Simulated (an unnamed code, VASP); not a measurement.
# DyN: VASP beside the unnamed code

One calculation is typed for both programs; each brings its own data sets and cutoff. How far apart do they land? The cell comes out of the VASP series on this material, whose earlier steps may have relaxed, scaled or displaced it; both programs get it as it stands.

Method: plane waves, with VASP 6.6.1 beside it; relaxation of cell and atoms at LDA, in the unnamed code.

In doubt: a part-filled 4f shell, where there is one, can sit in one of many states, so energies may not be the lowest and differences between runs may mislead; derivatives with an open 4f shell can jump between states, which bears on forces and vibrations.

## Step 1: The structure

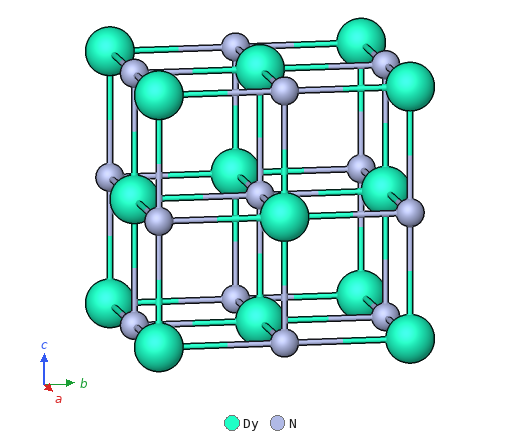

Start, viewed slightly off an axis; dysprosium teal, nitrogen light blue. This picture shows the conventional cell, with its axes. Some periodic images of atoms are drawn too.

As a file:

```cif
data_structure
_symmetry_space_group_name_H-M 'P 1'
_symmetry_Int_Tables_number 1
_cell_length_a 3.3718
_cell_length_b 3.3718
_cell_length_c 3.3718
_cell_angle_alpha 60.000
_cell_angle_beta 60.000
_cell_angle_gamma 60.000
_cell_volume 27.11
loop_
_atom_site_label
_atom_site_type_symbol
_atom_site_fract_x
_atom_site_fract_y
_atom_site_fract_z
_atom_site_occupancy
Dy1 Dy 0.00000 0.00000 0.00000 1
N2 N 0.50000 0.50000 0.50000 1
```

## Step 2: unnamed code: relaxation of cell and atoms, LDA

The unnamed code runs on its default PAW (the set named soft_2) files.

The relaxed volume is the usual yardstick between codes: its relative difference is about their pressure difference at one cell divided by the bulk modulus.

input.yaml reads:

```yaml
crystal:
  lattice:
    - [0.0, 2.3842194895, 2.3842194895]
    - [2.3842194895, 0.0, 2.3842194895]
    - [2.3842194895, 2.3842194895, 0.0]
  atoms:
    - { symbol: Dy, position: [0.0, 0.0, 0.0], spin: 5.0 }
    - { symbol: "N", position: [0.5, 0.5, 0.5] }
hamiltonian:
  xc: lda
  pseudopotentials: { kind: paw }
magnetization:
  spin_polarized: true
kpoints:
  mp_grid: { grid: [8, 8, 8] }
scf:
  occupations: { method: gaussian, width: 0.03 }
relax:
  f_tol: 0.01
  max_steps: 60
  cell: { stress_tol: 0.05 }
output:
  forces: true
  stress: true
  write_density: true
  write_potential: true
  elf: true
  volumetric_format: npy
```

On the command line:

```sh
> dft run input.yaml --threads 4 --pin off --max-ram 9216MiB --backend cpu --events-out ev --progress --plain --runs-dir out
```

Numbers of over 12 decimals in the logs are rounded to 6 here.

The log of the run:

```text
Engine: dft, aarch64-unknown-linux-gnu
Pseudopotentials: kind: paw
Pseudopotential: Dy, paw, valence charge 20, recommended cutoff 420 eV (normal), Dy.paw
Pseudopotential: N, paw, valence charge 5, recommended cutoff 420 eV (normal), N.paw
Functional definition: SPW92
  exchange = slater_x
  correlation = pw_c
Crystal: 2 atoms, lattice volume = 27.106 Å³
Basis set: ecut = 420 eV, 531 PW (Γ)
Bands: 19, of which v1, the nominal top of the filled ones, is band 13 counted from 1 (12 counted from 0)
Symmetry: 48 space group operations
Space group: Fm-3m (ITA 225), of the structure as read, at distance tolerance 3.0e-5 Å
Magnetic group: BNS 225.116 (UNI 1618), of the structure as read, at distance tolerance 3.0e-5 Å
k-points: 29 of 512
Non-local potential: Dy, projectors of the file, l = 0: 3, l = 1: 2, l = 2: 2, l = 3: 3
Non-local potential: N, projectors of the file, l = 0: 2, l = 1: 2, l = 2: 1
PAW form: soft (Blöchl's): semilocal exchange-correlation on the pseudo side does not see the compensation charge
PAW frozen core: Dy, regenerated for the run's functional, and the local potential with it (the file was generated under x = pbe(κ = 0.804, μ = 0.219515), c = pbe(β = 0.066725))
PAW frozen core: N, regenerated for the run's functional, and the local potential with it (the file was generated under x = pbe(κ = 0.804, μ = 0.219515), c = pbe(β = 0.066725))
PAW one-centre angular grid: Dy, 590 points (default); XC on 64 Gauss nodes
PAW one-centre angular grid: N, 110 points (default); XC on 64 Gauss nodes
Initial density: superposition of atomic densities (chi_scale 0.1, normalization cell, long waves kept (reshape's long-wave potential 0.00 eV rms))
Starting moments: Σ|m| = 5 μB on 1 of 2 sites
Initial wavefunctions: pseudopotential atomic-orbital guess
Functional: x = slater, c = lda
iter 1 solved again at ethr=2.68e-3 eV; its pass at ethr=3.10e-3 eV (dr2=6.70e-1 eV) is discarded
SCF iter   1: F=—  HF=-10767.249336 eV  |F-HF|=—  |Δ(HF+E_count)|=         —  Δρ=6.20e-2 (↑2.71e-2 ↓6.20e-2)  dr2=6.64e-1  dr2_m=2.75e-1  M=4.994 μB ∫|m|=4.994 μB  β_m=0.30  ethr=2.68e-3  ⟨swp⟩=1.0  Hψ=6359  notcnv=0
Mixer restart at iter 1: flushing history
preconditioner: auto → Kerker (q_TF=auto, 2.692 Å⁻¹)  [metal: Δε(μ)=0.002 eV  Ē_g=12.139 eV  σ=0.030 eV  W_gap=0.04  n_scr=14 (ndim 8)  ℏωp=34.2 eV  f_vac=0.000  D(μ)=18.90/eV (n_scr^D=644)]
spin=Collinear: Kerker preconditioning applied to the charge; magnetization (m = ρ↑ − ρ↓) channel mixes plain (no charge-response kernel on spin).
SCF iter   2: F=—  HF=-10767.386261 eV  |F-HF|=—  |Δ(HF+E_count)|=   1.37e-1  Δρ=4.66e-2 (↑2.09e-2 ↓4.66e-2)  dr2=3.14e-1  dr2_m=1.71e-1  M=5.000 μB ∫|m|=5.000 μB  β_m=0.65  ethr=2.65e-3  ⟨swp⟩=2.8  Hψ=1751  notcnv=0
SCF iter   3: F=—  HF=-10767.695000 eV  |F-HF|=—  |Δ(HF+E_count)|=   3.09e-1  Δρ=3.09e-2 (↑1.11e-2 ↓3.09e-2)  dr2=3.71e-1  dr2_m=2.69e-2  M=5.035 μB ∫|m|=5.038 μB  β_m=0.55  ethr=1.26e-3  ⟨swp⟩=2.9  Hψ=2183  notcnv=0  defer=60
SCF iter   4: F=—  HF=-10767.727959 eV  |F-HF|=—  |Δ(HF+E_count)|=   3.30e-2  Δρ=8.01e-3 (↑3.26e-3 ↓8.01e-3)  dr2=2.80e-2  dr2_m=3.51e-3  M=5.035 μB ∫|m|=5.045 μB  β_m=0.75  ethr=1.26e-3  ⟨swp⟩=3.1  Hψ=2377  notcnv=0  defer=60
SCF iter   5: F=—  HF=-10767.745252 eV  |F-HF|=—  |Δ(HF+E_count)|=         —  Δρ=5.40e-3 (↑1.80e-3 ↓5.40e-3)  dr2=1.51e-2  dr2_m=1.19e-3  M=5.035 μB ∫|m|=5.052 μB  β_m=0.75  ethr=1.12e-4  ⟨swp⟩=3.8  Hψ=2724  notcnv=0  defer=64
Mixer restart at iter 5: flushing history
SCF iter   6: F=—  HF=-10767.749584 eV  |F-HF|=—  |Δ(HF+E_count)|=   4.33e-3  Δρ=2.42e-3 (↑2.42e-3 ↓1.41e-3)  dr2=1.96e-3  dr2_m=1.68e-4  M=5.035 μB ∫|m|=5.048 μB  β_m=0.64  ethr=6.06e-5  ⟨swp⟩=3.0  Hψ=2408  notcnv=0  defer=64
SCF iter   7: F=—  HF=-10767.748164 eV  |F-HF|=—  |Δ(HF+E_count)|=   1.42e-3  Δρ=1.80e-3 (↑1.04e-3 ↓1.80e-3)  dr2=1.94e-3  dr2_m=1.41e-4  M=5.035 μB ∫|m|=5.051 μB  β_m=0.68  ethr=7.84e-6  ⟨swp⟩=2.5  Hψ=2706  notcnv=0  defer=60
SCF iter   8: F=—  HF=-10767.748746 eV  |F-HF|=—  |Δ(HF+E_count)|=   5.81e-4  Δρ=4.43e-4 (↑3.82e-4 ↓4.43e-4)  dr2=1.61e-4  dr2_m=3.28e-6  M=5.035 μB ∫|m|=5.050 μB  β_m=0.74  ethr=7.77e-6  ⟨swp⟩=2.0  Hψ=2021  notcnv=0  defer=60
SCF iter   9: F=—  HF=-10767.748717 eV  |F-HF|=—  |Δ(HF+E_count)|=   2.83e-5  Δρ=1.71e-4 (↑1.58e-4 ↓1.71e-4)  dr2=2.47e-5  dr2_m=2.57e-7  M=5.035 μB ∫|m|=5.050 μB  β_m=0.87  ethr=6.44e-7  ⟨swp⟩=2.4  Hψ=1785  notcnv=0  defer=60
SCF iter  10: F=—  HF=-10767.748721 eV  |F-HF|=—  |Δ(HF+E_count)|=   3.92e-6  Δρ=8.87e-5 (↑3.27e-5 ↓8.87e-5)  dr2=1.66e-6  dr2_m=3.84e-7  M=5.035 μB ∫|m|=5.049 μB  β_m=0.94  ethr=9.87e-8  ⟨swp⟩=1.8  Hψ=1577  notcnv=0  defer=60
SCF iter  11: F=—  HF=-10767.748724 eV  |F-HF|=—  |Δ(HF+E_count)|=   2.35e-6  Δρ=3.88e-5 (↑1.52e-5 ↓3.88e-5)  dr2=5.86e-7  dr2_m=6.03e-8  M=5.035 μB ∫|m|=5.049 μB  β_m=0.97  ethr=6.64e-9  ⟨swp⟩=2.0  Hψ=1793  notcnv=0  defer=60
SCF iter  12: F=—  HF=-10767.748724 eV  |F-HF|=—  |Δ(HF+E_count)|=   5.04e-8  Δρ=7.17e-6 (↑3.63e-6 ↓7.17e-6)  dr2=1.42e-8  dr2_m=2.66e-9  M=5.035 μB ∫|m|=5.049 μB  β_m=0.98  ethr=2.35e-9  ⟨swp⟩=2.0  Hψ=1839  notcnv=0  defer=60
SCF iter  13: F=-10767.748724 eV  HF=-10767.748724 eV  |F-HF|=3.01e-8  |Δ(HF+E_count)|=   2.76e-8  Δρ=8.73e-6 (↑3.39e-6 ↓8.73e-6)  dr2=3.54e-8  dr2_m=4.04e-9  M=5.035 μB ∫|m|=5.049 μB  ethr=5.66e-11  ⟨swp⟩=6.4  Hψ=6424  notcnv=0
SCF 1 converged in 13 iterations: F = -10767.748724 eV  dr2 = 3.54e-8
  greatest PAW one-centre occupation: 1.001 electrons in one spin orbital (limit 2), on the Dy atom at site 0 (counted from 0), in its partial waves of l = 0
relax step   1: F+E_penalty+E_count = -10767.74872356 eV  Δ(F+E_penalty+E_count) = +0.000e0 eV  max|allowed force component| = 6.705e-30 eV/Å  Δτ_max = 0.0000 Å  P = -2.422 GPa  Ω = 27.106 Å³  (13 SCF iters, dr2 threshold 1.00e-7 eV, accepted)
[...]
relax step   2: F+E_penalty+E_count = -10767.75255638 eV  Δ(F+E_penalty+E_count) = -3.833e-3 eV  max|allowed force component| = 3.188e-30 eV/Å  Δτ_max = 0.0000 Å  P = +1.494 GPa  Ω = 26.473 Å³  energy of the carried Pulay correction = +1.695e-3 eV  (10 SCF iters, dr2 threshold 2.00e-7 eV, accepted)
[...]
relax step   3: F+E_penalty+E_count = -10767.75294776 eV  Δ(F+E_penalty+E_count) = -3.914e-4 eV  max|allowed force component| = 5.292e-30 eV/Å  Δτ_max = 0.0000 Å  P = -0.087 GPa  Ω = 26.711 Å³  energy of the carried Pulay correction = +1.053e-3 eV  (8 SCF iters, dr2 threshold 2.00e-7 eV, accepted)
[...]
relax step   4: F+E_penalty+E_count = -10767.75298653 eV  Δ(F+E_penalty+E_count) = -3.877e-5 eV  max|allowed force component| = 1.611e-30 eV/Å  Δτ_max = 0.0000 Å  P = +0.001 GPa  Ω = 26.698 Å³  energy of the carried Pulay correction = +1.088e-3 eV  (6 SCF iters, dr2 threshold 1.87e-8 eV, accepted)
[...]
relax step   5: F+E_penalty+E_count = -10767.75209661 eV  Δ(F+E_penalty+E_count) = +8.899e-4 eV  max|allowed force component| = 3.977e-30 eV/Å  Δτ_max = 0.0000 Å  P = -0.053 GPa  Ω = 26.698 Å³  stress off target by 5.34e-2 GPa  SCF on the basis re-selected at this cell (its energy is not comparable with the rows above)  (10 SCF iters)
[...]
relax step   6: F+E_penalty+E_count = -10767.75211932 eV  Δ(F+E_penalty+E_count) = -2.272e-5 eV  max|allowed force component| = 1.413e-30 eV/Å  Δτ_max = 0.0000 Å  P = -0.002 GPa  Ω = 26.690 Å³  energy of the carried Pulay correction = +2.132e-5 eV  (6 SCF iters, dr2 threshold 7.12e-9 eV, accepted)
[...]
relax step   7: F+E_penalty+E_count = -10767.75211932 eV  Δ(F+E_penalty+E_count) = -7.331e-10 eV  max|allowed force component| = 3.944e-30 eV/Å  Δτ_max = 0.0000 Å  P = -0.003 GPa  Ω = 26.690 Å³  stress off target by 2.85e-3 GPa  SCF on the basis re-selected at this cell (its energy is not comparable with the rows above)  (6 SCF iters)
basis re-selected at this cell: Δ(F+E_penalty+E_count) = -7.331e-10 eV, ΔP = -0.001 GPa vs the last step (what re-selecting the basis moved, of the pressure what is left beyond the Pulay correction that the steps carried, after the strain that the cell walked since its last selection, with what the two solves' SCF thresholds leave and, on support functions, any second-order correction that the steps lacked; it is no  [...]
SCF converged after 6 iterations
Magnetization: 5.0352 μB (15.0176 up, 9.9824 down)
Absolute magnetization: 5.0576 μB (∫|ρ↑−ρ↓|, with the PAW one-centre terms)
Spin contamination: 0.0508 ħ² per cell (⟨S²⟩ above its minimum at these occupations)
Per-site moments (μB) at R_I (Å): [(4.919335, 0.978430), (0.084009, 0.978430)]
Free energy (F): -10767.752119 eV
Harris-Foulkes:  -10767.752119 eV  (|F-HF|=1.82e-12)
Internal energy: -10767.749419 eV  (E = F + TS)
E sigma→0 (E₀):  -10767.750769 eV
Entropy (-TS):   -0.002701 eV (-1.350 meV/atom)
Fermi energy:    16.547755 eV
--- Per-component energies (eV) ---
  E_band       = 127.536206
  E_kinetic    = 514.895056
  E_local      = -2939.707878  (includes V_loc(G=0)·N_el)
  E_nonlocal   = 797.401369
  E_hartree    = 1192.087495
  E_xc         = -249.581818
  E_vxc        = -296.960468  (∫ρ·V_xc dr)
  E_paw        = -6796.380640  (= ΣΔE_a)
  E_vpaw       = -332.266950  (= ΣTr[D̂ρ^β])
  E_aug_tail   = 0.000080  (compensation charges beyond the density's cutoff)
  E_ewald      = -3288.117647
  E_core_change = 1.654564  (= ΣΔE_core)
  E_smearing   = -0.002701  (= −TS)
  E_closure    = -0.000000  (closes the sum)
  Σ components = -10767.752119   (vs F -10767.752119, Δ=0.00e0)
--- Forces (eV/Å), atoms counted from 1 ---
  atom   1  Dy    -0.00000000     0.00000000    -0.00000000
  atom   2  N      0.00000000    -0.00000000     0.00000000
  max |Σ_I F_I| component: 4.73e-30 eV/Å
--- Stress (GPa, compression-positive) ---
       -0.002848      -0.000000      -0.000000
       -0.000000      -0.002848      -0.000000
       -0.000000      -0.000000      -0.002848
  P = ⅓ Tr σ = -0.0028 GPa (-0.028 kbar)
--- Band table (eV; the first three rows and the last of 58) ---
  k-point 0 ↑: bands = [... 9 lower, 13.2160, 13.2160, 13.2160, 16.4171, 16.4171, 16.4171, 19.1576, 19.1576, ... 2 higher]
  k-point 1 ↑: bands = [... 9 lower, 13.1876, 13.1876, 13.2169, 15.4304, 15.7441, 15.7441, 19.4032, 19.6303, ... 2 higher]
  k-point 2 ↑: bands = [... 9 lower, 13.1289, 13.1289, 13.2192, 13.9137, 14.6024, 14.6024, 20.0027, 20.8138, ... 2 higher]
  k-point 28 ↓: bands = [... 9 lower, 16.4508, 16.6673, 16.6673, 16.7985, 16.8102, 16.8946, 20.7871, 20.7871, ... 2 higher]
--- Relaxed structure (5 steps of the walk, 5 accepted, 2 SCFs on fresh bases) ---
  F+E_penalty+E_count = -10767.75211932 eV   max|allowed force component| = 3.944e-30 eV/Å   (the final SCF, on the basis selected at the relaxed cell)
  cell:  # Å, volume = 26.6899 Å³
    - [0, 2.371951, 2.371951]
    - [2.371951, 0, 2.371951]
    - [2.371951, 2.371951, 0]
  atoms:
    - { symbol: Dy, position: [0, 0, 0] }
    - { symbol: N, position: [0.5, 0.5, 0.5] }
```

Run time: 7 s. Hardware: 4 threads of Arm Neoverse V1, shared host; peak memory 0.33 GiB.

[end of part 1 of 2]

[Lines on the potential files, build, host, timing and source positions are cut from VASP's logs without a mark.]

[Logs are printed without paths, hosts, clocks, repeated set-up lines and the standing remarks that a program may print on its own settings, such as how far it seeks lower states.]

[Hosts, paths, dates, database ids (printed as entryN), source tags and the programs' standing remarks are cut or masked in the printed files.]
